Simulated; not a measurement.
**Run report: Th$_{2}$OsSi$_{3}$, geometry relaxation (part 1 of 2)**

- system: Th$_{2}$OsSi$_{3}$ (Imm2, 6 atoms in the cell)
- method: DFT r2SCAN, scalar-relativistic, plane waves, PAW, no spin polarisation

The structure derives from a Materials Project entry. It belongs to a series of runs on one base structure; here: volume 20.646 Å³/atom. Figures and captions count atoms from 1; the log counts them from 0 in places.

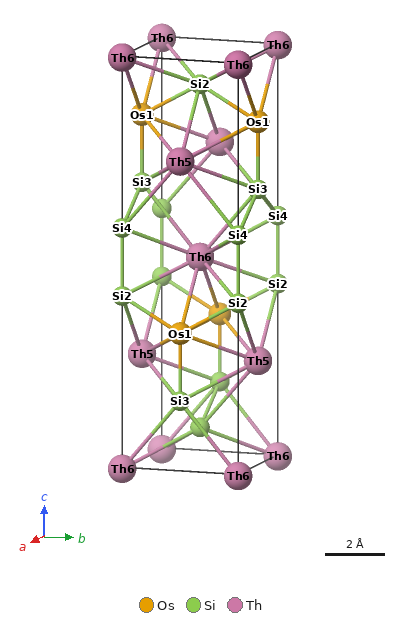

**Figure 1.** The structure as given in the input (ball-and-stick view of the cell 2 times as large as that of the calculation, set on its symmetry axes, seen slightly off an axis; atoms are numbered from 1 in the order of the input).

Key numbers:

```json
{"quantity": "outcome", "value": "converged"}
{"quantity": "space group (tolerance 0.01 Å)", "value": "Imm2 (44)"}
{"quantity": "electrons treated", "value": "52"}
{"quantity": "free energy", "value": "−39808.4041 eV"}
{"quantity": "Fermi energy", "value": "14.429 eV"}
{"quantity": "gap on the k-point mesh", "value": "none (metallic)"}
{"quantity": "pressure", "value": "0.38 GPa"}
{"quantity": "final volume", "value": "123.88 Å³"}
{"quantity": "largest force (length of the vector) at the end", "value": "0.003 eV/Å"}
{"quantity": "final cell", "value": "a = 7.757 Å, b = 7.757 Å, c = 7.757 Å, α = 149.49°, β = 148.37°, γ = 44.52°"}
{"quantity": "hardware", "value": "8 threads of Arm Neoverse V1, 24 GiB of memory available, shared host"}
{"quantity": "wall time", "value": "55 s (CPU time 7.2 min)"}
{"quantity": "peak memory", "value": "1 GiB"}
```

Notes:

Spin–orbit coupling is left out, which matters for Os and Th.

The input:
```yaml
crystal:
  lattice:
    - [-2.0412953091, 2.1140934796, 7.1763877448]
    - [2.0412953091, -2.1140934796, 7.1763877448]
    - [2.0412953091, 2.1140934796, -7.1763877448]
  atoms:
    - { symbol: Os, position: [0.1661718571, 0.6661718571, 0.5] }
    - { symbol: Si, position: [0.5835945903, 0.5835945903, 0.0] }
    - { symbol: Si, position: [0.3305846236, 0.8305846236, 0.5] }
    - { symbol: Si, position: [0.418095289, 0.418095289, 0.0] }
    - { symbol: Th, position: [0.7478196937, 0.2478196937, 0.5] }
    - { symbol: Th, position: [0.0037319463, 0.0037319463, 0.0] }
basis:
  ecutwfc: 500
  ecutrho_ratio: 4
kpoints:
  mp_grid: { grid: [8, 8, 8] }
hamiltonian:
  xc: r2scan
scf:
  occupations: { method: gaussian, width: 0.05 }
output:
  forces: true
  stress: true
  eigenvalues: true
relax:
  f_tol: 0.01
  max_steps: 40
  cell: { stress_tol: 0.1, fix: [volume] }
```

Launch command:
```bash
dft run input.yaml --threads 8 --pin off --max-ram 12288MiB --backend cpu --events-out ev --progress --plain --runs-dir out
```

Log:
```
basis.fft_grid_basis auto: the FFT boxes are laid along the combinations [[1, 0, 1], [0, 1, 1], [0, 0, 1]] of the cell's own vectors, 4.228, 4.083 and 7.755 Å long. The dense box has 32×30×60 points. Along the cell's own vectors, as sized, it would have 60×60×60, 3.75 times as many. Of the 4 symmetry operations that the crystal satisfies within crystal.symmetry.tolerance (time reversal apart; of a slab, those that keep its plane) the dense box along the cell's own vectors carries 4, and the one as laid loses 3 of those. basis.fft_grid_basis: typed keeps the cell's own vectors: state it where this run's energies or levels are differenced outside the engine with another run's, or held beside a run that keeps those vectors.
Engine: dft, aarch64-unknown-linux-gnu
Pseudopotentials: kind: paw
Pseudopotential: Os, paw, valence charge 16, recommended cutoff 500 eV (meta_gga), Os.paw
Pseudopotential: Si, paw, valence charge 4, recommended cutoff 500 eV (meta_gga), Si.paw
Pseudopotential: Th, paw, valence charge 12, recommended cutoff 500 eV (meta_gga), Th.paw
Functional definition: r2SCAN
  parameter k0 = 0.174
  parameter k1 = 0.065
  parameter a1 = 4.9479
  exchange = r2scan_x(k0 = k0, k1 = k1, a1 = a1)
  correlation = r2scan_c
Crystal: 6 atoms, lattice volume = 123.878 Å³
Basis set: ecut = 500 eV, 3151 PW (Γ), FFT grids on a1+a3, a2+a3, a3, exchange–correlation on 128×120×240 points (64 copies of the dense FFT grid, shifted against one another)
Bands: 32, of which v1, the nominal top of the filled ones, is band 26 counted from 1 (25 counted from 0)
Symmetry: 4 space group operations
Space group: Imm2 (ITA 44), of the structure as read, at distance tolerance 5.0e-5 Å
k-points: 95 of 512 (time reversal used)
Non-local potential: Os, projectors of the file, l = 0: 3, l = 1: 2, l = 2: 2, l = 3: 1
Non-local potential: Si, projectors of the file, l = 0: 2, l = 1: 2, l = 2: 2
Non-local potential: Th, projectors of the file, l = 0: 3, l = 1: 2, l = 2: 2, l = 3: 3
PAW form: soft (Blöchl's): semilocal exchange-correlation on the pseudo side does not see the compensation charge
PAW frozen core: Os, regenerated for the run's functional (the file was generated under x = pbe(κ = 0.804, μ = 0.2195149727645171), c = pbe(β = 0.06672455060314922))
PAW frozen core: Si, regenerated for the run's functional (the file was generated under x = pbe(κ = 0.804, μ = 0.2195149727645171), c = pbe(β = 0.06672455060314922))
PAW frozen core: Th, regenerated for the run's functional (the file was generated under x = pbe(κ = 0.804, μ = 0.2195149727645171), c = pbe(β = 0.06672455060314922))
PAW one-centre angular grid: Os, 590 points (default); XC on 160 Gauss nodes
PAW one-centre angular grid: Si, 302 points (default); XC on 160 Gauss nodes
PAW one-centre angular grid: Th, 974 points (default); XC on 160 Gauss nodes
Initial density: superposition of atomic densities (neutral atoms: chi_scale 0, normalization atom), corrected by the library's trained network
Initial wavefunctions: pseudopotential atomic-orbital guess
Functional: x = r2scan, c = r2scan; τ floored in thin density (d = 2e-4 eV/Å³)
SCF iter   1: F=—  HF=-39808.345711 eV  |F-HF|=—  |Δ(HF+E_count)|=         —  Δρ=1.65e-2  dr2=9.31e-1  dr2_τ=1.27e-1  ethr=1.77e-3  ⟨swp⟩=6.5  Hψ=14384  notcnv=0
preconditioner: auto → Kerker (q_TF=auto, 2.361 Å⁻¹)  [metal: Δε(μ)=0.014 eV  Ē_g=9.792 eV  σ=0.050 eV  W_gap=0.16  n_scr=32 (ndim 8)  ℏωp=21.1 eV  f_vac=0.000  D(μ)=2.11/eV (n_scr^D=12)]
SCF iter   2: F=—  HF=-39808.400748 eV  |F-HF|=—  |Δ(HF+E_count)|=   5.50e-2  Δρ=6.61e-3  dr2=6.94e-2  dr2_τ=6.74e-2  ethr=1.77e-3  ⟨swp⟩=2.9  Hψ=5287  notcnv=0  defer=135
SCF iter   3: F=—  HF=-39808.402988 eV  |F-HF|=—  |Δ(HF+E_count)|=   2.24e-3  Δρ=3.35e-3  dr2=2.47e-2  dr2_τ=8.75e-4  ethr=1.34e-4  ⟨swp⟩=2.0  Hψ=4393  notcnv=0  defer=135
SCF iter   4: F=—  HF=-39808.403626 eV  |F-HF|=—  |Δ(HF+E_count)|=   6.38e-4  Δρ=1.11e-3  dr2=2.02e-3  dr2_τ=1.81e-4  ethr=4.75e-5  ⟨swp⟩=2.8  Hψ=4680  notcnv=0  defer=135
SCF iter   5: F=—  HF=-39808.403912 eV  |F-HF|=—  |Δ(HF+E_count)|=   2.86e-4  Δρ=2.82e-4  dr2=1.78e-4  dr2_τ=3.37e-6  ethr=3.89e-6  ⟨swp⟩=2.0  Hψ=4009  notcnv=0  defer=135
SCF iter   6: F=—  HF=-39808.403975 eV  |F-HF|=—  |Δ(HF+E_count)|=   6.22e-5  Δρ=5.77e-5  dr2=7.21e-6  dr2_τ=3.73e-7  ethr=3.43e-7  ⟨swp⟩=2.2  Hψ=4426  notcnv=0  defer=135
SCF iter   7: F=—  HF=-39808.403986 eV  |F-HF|=—  |Δ(HF+E_count)|=   1.15e-5  Δρ=1.58e-5  dr2=6.25e-7  dr2_τ=2.73e-8  ethr=1.39e-8  ⟨swp⟩=2.0  Hψ=4938  notcnv=0  defer=135
SCF iter   8: F=-39808.403987 eV  HF=-39808.403987 eV  |F-HF|=1.71e-8  |Δ(HF+E_count)|=   3.57e-7  Δρ=4.83e-6  dr2=4.03e-8  dr2_τ=1.80e-9  ethr=1.92e-10  ⟨swp⟩=15.3  Hψ=16542  notcnv=0
SCF 1 converged in 8 iterations: F = -39808.403987 eV  dr2 = 4.03e-8
  greatest PAW one-centre occupation: 1.000 electrons in one spin orbital (limit 2), on the Os atom at site 0 (counted from 0), in its partial waves of l = 0
relax step   1: F+E_penalty+E_count = -39808.40398656 eV  Δ(F+E_penalty+E_count) = +0.000e0 eV  max|allowed force component| = 2.377e-2 eV/Å  Δτ_max = 0.0000 Å  P = +0.411 GPa  Ω = 123.878 Å³  fix = [volume]  reactions: volume +0.411 GPa  (8 SCF iters, dr2 threshold 1.00e-7 eV, accepted)
Initial density: handed on by an earlier stage of this run
Initial wavefunctions: those handed on with the density
iter 1 solved again at ethr=8.12e-6 eV; its pass at ethr=3.10e-3 eV (dr2=4.22e-3 eV) is discarded
SCF iter   1: F=—  HF=-39808.402777 eV  |F-HF|=—  |Δ(HF+E_count)|=         —  Δρ=7.10e-4  dr2=4.14e-3  dr2_τ=7.50e-4  ethr=8.12e-6  ⟨swp⟩=1.1  Hψ=17266  notcnv=0
preconditioner: auto → Kerker (q_TF=auto, 2.361 Å⁻¹)  [metal: Δε(μ)=0.018 eV  Ē_g=9.704 eV  σ=0.050 eV  W_gap=0.20  n_scr=32 (ndim 8)  ℏωp=21.1 eV  f_vac=0.000  D(μ)=2.66/eV (n_scr^D=12)]
SCF iter   2: F=—  HF=-39808.403949 eV  |F-HF|=—  |Δ(HF+E_count)|=   1.17e-3  Δρ=3.53e-4  dr2=8.79e-4  dr2_τ=4.71e-5  ethr=7.97e-6  ⟨swp⟩=2.5  Hψ=4890  notcnv=0
SCF iter   3: F=—  HF=-39808.403862 eV  |F-HF|=—  |Δ(HF+E_count)|=   8.72e-5  Δρ=2.10e-4  dr2=3.33e-4  dr2_τ=4.09e-5  ethr=1.69e-6  ⟨swp⟩=2.3  Hψ=3950  notcnv=0
SCF iter   4: F=—  HF=-39808.403830 eV  |F-HF|=—  |Δ(HF+E_count)|=   3.27e-5  Δρ=6.31e-5  dr2=1.16e-5  dr2_τ=3.23e-7  ethr=6.41e-7  ⟨swp⟩=2.0  Hψ=3516  notcnv=0
SCF iter   5: F=—  HF=-39808.403830 eV  |F-HF|=—  |Δ(HF+E_count)|=   2.96e-8  Δρ=2.96e-5  dr2=1.58e-6  dr2_τ=1.09e-7  ethr=2.23e-8  ⟨swp⟩=2.0  Hψ=4126  notcnv=0
SCF iter   6: F=—  HF=-39808.403830 eV  |F-HF|=—  |Δ(HF+E_count)|=   4.09e-7  Δρ=7.15e-6  dr2=1.28e-7  dr2_τ=1.36e-9  ethr=3.03e-9  ⟨swp⟩=2.0  Hψ=4383  notcnv=0
SCF iter   7: F=-39808.403830 eV  HF=-39808.403830 eV  |F-HF|=3.84e-9  |Δ(HF+E_count)|=   6.67e-8  Δρ=1.70e-6  dr2=5.01e-9  dr2_τ=8.63e-11  ethr=6.79e-11  ⟨swp⟩=8.0  Hψ=15126  notcnv=0
SCF 2 converged in 7 iterations: F = -39808.403830 eV  dr2 = 5.01e-9
relax step   2: F+E_penalty+E_count = -39808.40383002 eV  Δ(F+E_penalty+E_count) = +1.565e-4 eV  max|allowed force component| = 4.489e-2 eV/Å  Δτ_max = 0.0083 Å  P = +0.330 GPa  Ω = 123.878 Å³  energy of the carried Pulay correction = +8.855e-16 eV  fix = [volume]  (7 SCF iters, dr2 threshold 3.53e-8 eV, rejected (line search))
iter 1 solved again at ethr=3.60e-6 eV; its pass at ethr=3.10e-3 eV (dr2=1.87e-3 eV) is discarded
SCF iter   1: F=—  HF=-39808.403555 eV  |F-HF|=—  |Δ(HF+E_count)|=         —  Δρ=4.69e-4  dr2=1.83e-3  dr2_τ=3.32e-4  ethr=3.60e-6  ⟨swp⟩=1.3  Hψ=17017  notcnv=0
preconditioner: auto → Kerker (q_TF=auto, 2.361 Å⁻¹)  [metal: Δε(μ)=0.002 eV  Ē_g=9.711 eV  σ=0.050 eV  W_gap=0.02  n_scr=32 (ndim 8)  ℏωp=21.1 eV  f_vac=0.000  D(μ)=2.69/eV (n_scr^D=12)]
SCF iter   2: F=—  HF=-39808.404100 eV  |F-HF|=—  |Δ(HF+E_count)|=   5.45e-4  Δρ=2.33e-4  dr2=3.96e-4  dr2_τ=1.94e-5  ethr=3.52e-6  ⟨swp⟩=2.5  Hψ=4858  notcnv=0
SCF iter   3: F=—  HF=-39808.404061 eV  |F-HF|=—  |Δ(HF+E_count)|=   3.92e-5  Δρ=1.38e-4  dr2=1.42e-4  dr2_τ=1.78e-5  ethr=7.61e-7  ⟨swp⟩=2.3  Hψ=4011  notcnv=0
SCF iter   4: F=—  HF=-39808.404047 eV  |F-HF|=—  |Δ(HF+E_count)|=   1.34e-5  Δρ=4.20e-5  dr2=5.19e-6  dr2_τ=1.56e-7  ethr=2.72e-7  ⟨swp⟩=2.0  Hψ=3520  notcnv=0
SCF iter   5: F=—  HF=-39808.404048 eV  |F-HF|=—  |Δ(HF+E_count)|=   2.99e-7  Δρ=2.02e-5  dr2=7.79e-7  dr2_τ=4.81e-8  ethr=9.99e-9  ⟨swp⟩=2.0  Hψ=4077  notcnv=0
SCF iter   6: F=—  HF=-39808.404052 eV  |F-HF|=—  |Δ(HF+E_count)|=   4.49e-6  Δρ=4.91e-6  dr2=6.28e-8  dr2_τ=6.65e-10  ethr=1.50e-9  ⟨swp⟩=2.0  Hψ=4382  notcnv=0
SCF iter   7: F=—  HF=-39808.404052 eV  |F-HF|=—  |Δ(HF+E_count)|=   2.90e-8  Δρ=1.17e-6  dr2=2.59e-9  dr2_τ=4.74e-11  ethr=1.21e-10  ⟨swp⟩=2.0  Hψ=4923  notcnv=0
SCF iter   8: F=-39808.404052 eV  HF=-39808.404052 eV  |F-HF|=8.00e-11  |Δ(HF+E_count)|=   2.86e-9  Δρ=2.71e-7  dr2=1.04e-10  dr2_τ=2.77e-12  ethr=1.00e-12  ⟨swp⟩=4.8  Hψ=15932  notcnv=0
SCF 3 converged in 8 iterations: F = -39808.404052 eV  dr2 = 1.04e-10
relax step   3: F+E_penalty+E_count = -39808.40405224 eV  Δ(F+E_penalty+E_count) = -6.568e-5 eV  max|allowed force component| = 3.389e-3 eV/Å  Δτ_max = 0.0029 Å  P = +0.382 GPa  Ω = 123.878 Å³  energy of the carried Pulay correction = +2.214e-17 eV  fix = [volume]  reactions: volume +0.382 GPa  (8 SCF iters, accepted)
Initial wavefunctions: pseudopotential atomic-orbital guess (no wavefunctions were taken with the density)
iter 1 solved again at ethr=3.30e-6 eV; its pass at ethr=3.10e-3 eV (dr2=1.72e-3 eV) is discarded
SCF iter   1: F=—  HF=-39808.404050 eV  |F-HF|=—  |Δ(HF+E_count)|=         —  Δρ=1.55e-5  dr2=6.40e-9  dr2_τ=8.28e-10  ethr=3.30e-6  ⟨swp⟩=3.0  Hψ=22068  notcnv=0
eigensolver tolerance schedule: the retry pair's looser diagonalisation over-reported the residual by 268284.47 of it (diagonalisation noise at an unbounded share of the residual, at the tolerance the schedule requests for it); recorded, not acted on — ethr = c·dr2/N_el stays at c = 1.0e-1
preconditioner: auto → Kerker (q_TF=auto, 2.361 Å⁻¹)  [metal: Δε(μ)=0.005 eV  Ē_g=9.708 eV  σ=0.050 eV  W_gap=0.05  n_scr=32 (ndim 8)  ℏωp=21.1 eV  f_vac=0.000  D(μ)=2.67/eV (n_scr^D=12)]
SCF iter   2: F=—  HF=-39808.404052 eV  |F-HF|=—  |Δ(HF+E_count)|=   1.75e-6  Δρ=7.81e-6  dr2=1.60e-9  dr2_τ=1.34e-8  ethr=1.23e-11  ⟨swp⟩=4.3  Hψ=9657  notcnv=0
SCF iter   3: F=—  HF=-39808.404053 eV  |F-HF|=—  |Δ(HF+E_count)|=   8.45e-7  Δρ=1.92e-6  dr2=2.35e-10  dr2_τ=8.43e-10  ethr=1.00e-12  ⟨swp⟩=7.9  Hψ=15351  notcnv=0
SCF iter   4: F=-39808.404053 eV  HF=-39808.404053 eV  |F-HF|=1.38e-10  |Δ(HF+E_count)|=   5.34e-8  Δρ=2.48e-7  dr2=1.20e-10  dr2_τ=3.23e-11  ethr=1.00e-12  ⟨swp⟩=4.5  Hψ=9701  notcnv=0
SCF 4 converged in 4 iterations: F = -39808.404053 eV  dr2 = 1.20e-10
relax step   4: F+E_penalty+E_count = -39808.40405295 eV  Δ(F+E_penalty+E_count) = -7.057e-7 eV  max|allowed force component| = 3.387e-3 eV/Å  Δτ_max = 0.0000 Å  P = +0.382 GPa  Ω = 123.878 Å³  fix = [volume]  reactions: volume +0.382 GPa  stress off target by 1.82e-3 GPa on what of the cell is left free  SCF on the basis re-selected at this cell (its energy is not comparable with the rows above)  (4 SCF iters)
```
